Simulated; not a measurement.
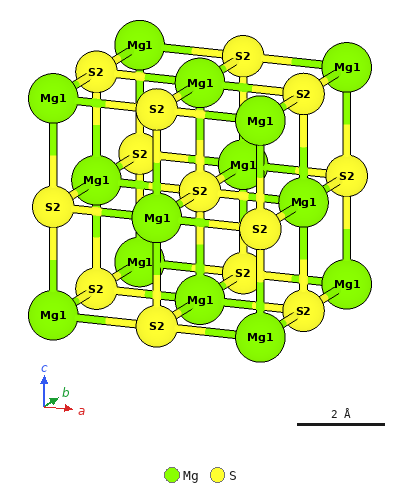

Fig. 1: The input geometry (ball-and-stick view of the cell 4 times as large as that of the calculation, set on its symmetry axes, seen slightly off an axis; atoms are numbered from 1 in the order of the input). Near neighbours in the crystal (not all of them lie inside the picture): Mg has 6 S at 2.60 Å; S has 6 Mg at 2.60 Å.

## MgS: single-point calculation

System: MgS (2 atoms in the cell).
Method: DFT PBEsol, scalar-relativistic, plane waves, PAW, no spin polarisation.

The structure derives from an entry of the Crystallography Open Database. Figures and captions count atoms from 1; the log counts them from 0 in places.

The input
```yaml
crystal:
  lattice:
    - [0.0, 2.60165, 2.60165]
    - [2.60165, 0.0, 2.60165]
    - [2.60165, 2.60165, 0.0]
  atoms:
    - { symbol: Mg, position: [0.0, 0.0, 0.0] }
    - { symbol: S, position: [0.5, 0.5, 0.5] }
basis:
  ecutwfc: 420
  fft_grid_basis: typed
kpoints:
  mp_grid: { grid: [10, 10, 10] }
hamiltonian:
  xc: pbesol
scf:
  occupations: { method: gaussian, width: 0.05 }
output:
  forces: true
  stress: true
  eigenvalues: true
  bader: true
  write_density: true
  volumetric_format: npy
  elf: true
```

Hardware: 1 thread of Intel Xeon (Sapphire Rapids), 16 GiB of memory available, shared host.

Launch command:
```bash
dft run input.yaml --threads 1 --pin off --max-ram 2560MiB --backend cpu --events-out ev --progress --plain --runs-dir out
```

What the program printed
```
Engine: dft, x86_64-unknown-linux-gnu
Pseudopotentials: kind: paw
Pseudopotential: Mg, paw, valence charge 10, recommended cutoff 420 eV (normal), Mg.paw
Pseudopotential: S, paw, valence charge 6, recommended cutoff 420 eV (normal), S.paw
Functional definition: PBEsol
  exchange = pbesol_x
  correlation = pbesol_c
Crystal: 2 atoms, lattice volume = 35.219 Å³
Basis set: ecut = 420 eV, 701 PW (Γ), exchange–correlation on 50×50×50 points (8 copies of the dense FFT grid, shifted against one another)
Bands: 12, of which v1, the nominal top of the filled ones, is band 8 counted from 1 (7 counted from 0)
Symmetry: 48 space group operations
Space group: Fm-3m (ITA 225), of the structure as read, at distance tolerance 3.3e-5 Å
k-points: 47 of 1000
Non-local potential: Mg, projectors of the file, l = 0: 3, l = 1: 2, l = 2: 1
Non-local potential: S, projectors of the file, l = 0: 2, l = 1: 2, l = 2: 2
PAW form: soft (Blöchl's): semilocal exchange-correlation on the pseudo side does not see the compensation charge
PAW frozen core: Mg, regenerated for the run's functional, and the local potential with it (the file was generated under x = pbe(κ = 0.804, μ = 0.2195149727645171), c = pbe(β = 0.06672455060314922))
PAW frozen core: S, regenerated for the run's functional, and the local potential with it (the file was generated under x = pbe(κ = 0.804, μ = 0.2195149727645171), c = pbe(β = 0.06672455060314922))
PAW one-centre angular grid: Mg, 110 points (default); XC on 64 Gauss nodes
PAW one-centre angular grid: S, 110 points (default); XC on 64 Gauss nodes
Initial density: superposition of atomic densities (neutral atoms: chi_scale 0, normalization atom), corrected by the library's trained network
Initial wavefunctions: pseudopotential atomic-orbital guess
Functional: x = pbesol(κ = 0.804, μ = 0.12345679012345678), c = pbesol(β = 0.046)
SCF iter   1: F=—  HF=-2799.919609 eV  |F-HF|=—  |Δ(HF+E_count)|=         —  Δρ=3.79e-3  dr2=7.07e-3  ethr=1.77e-3  ⟨swp⟩=6.3  Hψ=3373  notcnv=0
preconditioner: auto → none  [insulator: Δε(μ)=2.637 eV  Ē_g=11.642 eV  σ=0.050 eV  W_gap=1.00  n_scr=8 (ndim 8)  ℏωp=17.7 eV  f_vac=0.000  D(μ)=0.00/eV (n_scr^D=0)  ε∞_Penn≈3.3]
SCF iter   2: F=—  HF=-2799.916597 eV  |F-HF|=—  |Δ(HF+E_count)|=   3.01e-3  Δρ=1.16e-3  dr2=3.37e-4  ethr=4.42e-5  ⟨swp⟩=2.0  Hψ=1216  notcnv=0
SCF iter   3: F=—  HF=-2799.916593 eV  |F-HF|=—  |Δ(HF+E_count)|=   4.22e-6  Δρ=3.68e-4  dr2=2.57e-5  ethr=2.11e-6  ⟨swp⟩=2.1  Hψ=934  notcnv=0
SCF iter   4: F=—  HF=-2799.916613 eV  |F-HF|=—  |Δ(HF+E_count)|=   1.99e-5  Δρ=4.43e-5  dr2=5.57e-7  ethr=1.61e-7  ⟨swp⟩=1.0  Hψ=564  notcnv=0
iter 5 did not close the SCF: its close was put off for the readings that it lacked (scf_convergence_deferred on its scf_iter line)
SCF iter   5: F=-2799.916613 eV  HF=-2799.916613 eV  |F-HF|=3.17e-10  |Δ(HF+E_count)|=   1.79e-7  Δρ=4.51e-6  dr2=2.72e-9  ethr=3.48e-9  ⟨swp⟩=2.4  Hψ=904  notcnv=0
SCF iter   6: F=-2799.916613 eV  HF=-2799.916613 eV  |F-HF|=1.79e-10  |Δ(HF+E_count)|=  8.70e-10  Δρ=6.78e-7  dr2=2.56e-10  ethr=1.70e-11  ⟨swp⟩=2.0  Hψ=1680  notcnv=0
SCF 1 converged in 6 iterations: F = -2799.916613 eV  dr2 = 2.56e-10
  greatest PAW one-centre occupation: 1.000 electrons in one spin orbital (limit 2), on the Mg atom at site 0 (counted from 0), in its partial waves of l = 0
```

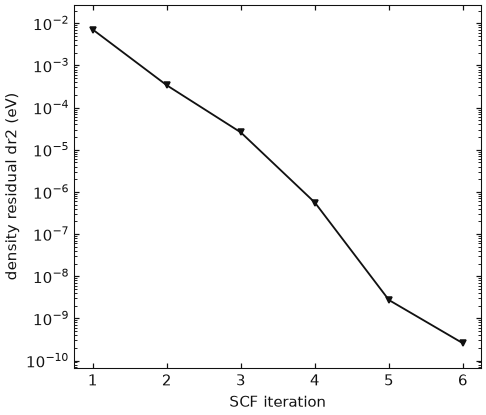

Fig. 2: Convergence of the self-consistent field: density residual dr2 against the SCF iteration. The residual falls at every step.

```
SCF converged after 6 iterations
Free energy (F): -2799.916613 eV
Harris-Foulkes:  -2799.916613 eV  (|F-HF|=1.79e-10)
Internal energy: -2799.916613 eV  (E = F + TS)
E sigma→0 (E₀):  -2799.916613 eV
Fermi energy:    7.685131 eV
--- Per-component energies (eV) ---
  E_band       = -330.840773
  E_kinetic    = 184.834949
  E_local      = -1665.697264  (includes V_loc(G=0)·N_el)
  E_nonlocal   = 124.250378
  E_hartree    = 592.315586
  E_xc         = -126.291551
  E_vxc        = -126.549724  (∫ρ·V_xc dr)
  E_paw        = -865.709502  (= ΣΔE_a)
  E_vpaw       = -32.310388  (= ΣTr[D̂ρ^β])
  E_aug_tail   = -0.000001  (compensation charges beyond the density's cutoff)
  E_ewald      = -1043.740020
  E_core_change = 0.120812  (= ΣΔE_core)
  E_smearing   = -0.000000  (= −TS)
  E_closure    = -0.000000  (closes the sum)
  Σ components = -2799.916613   (vs F -2799.916613, Δ=0.00e0)
--- Forces (eV/Å), atoms counted from 1 ---
  atom   1  Mg    -0.00000000     0.00000000     0.00000000
  atom   2  S      0.00000000    -0.00000000    -0.00000000
  max |Σ_I F_I| component: 4.77e-30 eV/Å
--- Stress (GPa, compression-positive) ---
       -0.937596       0.000000       0.000000
        0.000000      -0.937596       0.000000
        0.000000       0.000000      -0.937596
  P = ⅓ Tr σ = -0.9376 GPa (-9.376 kbar)
--- Band table (eV; the first three rows and the last of 47) ---
  k-point 0: bands = ["-67.9863", "-34.9265", "-34.9265", "-34.9265", "-6.3465", "6.3339", "6.3339", "6.3339", "9.9278", "14.1473", "14.1473", "14.1473"]
  k-point 1: bands = ["-67.9862", "-34.9271", "-34.9266", "-34.9266", "-6.2474", "5.5933", "6.2663", "6.2663", "10.5195", "13.8859", "14.3325", "14.3325"]
  k-point 2: bands = ["-67.9862", "-34.9288", "-34.9268", "-34.9268", "-5.9678", "4.1958", "6.1017", "6.1017", "11.1508", "14.0295", "14.3128", "14.3128"]
  k-point 46: bands = ["-67.9858", "-34.9314", "-34.9303", "-34.9291", "-4.6017", "2.7211", "3.4440", "3.9985", "11.1579", "13.0731", "14.7547", "15.2608"]
--- Bader charges: 2 sites ---
  site symbol  charge [e]  shift [e]
     0     Mg      1.6654     0.0008
     1      S     -1.6654     0.0008
  estimated error of the sums over rays = 2.0e-4 e
```

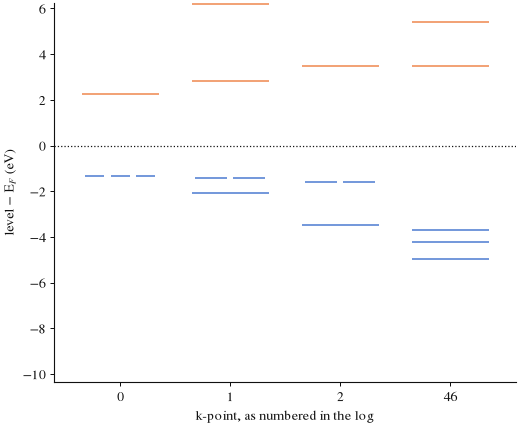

Fig. 3: Kohn–Sham levels near the Fermi level (dotted) at the few k-points that the log prints; levels within 0.02 eV of each other stand side by side. Among these points the highest filled and lowest empty levels are 3.59 eV apart; the gap on the full mesh, 2.70 eV, has an edge at a point that isn't printed.

Summary

| quantity | value |
| --- | --- |
| outcome | converged |
| space group (tolerance 0.01 Å) | Fm-3m (225) |
| electrons treated | 16 |
| free energy | −2799.9166 eV |
| Fermi energy | 7.685 eV |
| gap on the k-point mesh | 2.70 eV |
| pressure | −0.94 GPa |
| largest force (length of the vector) | under 0.001 eV/Å |
| wall time | 9.9 s |
| peak memory | 0.35 GiB |
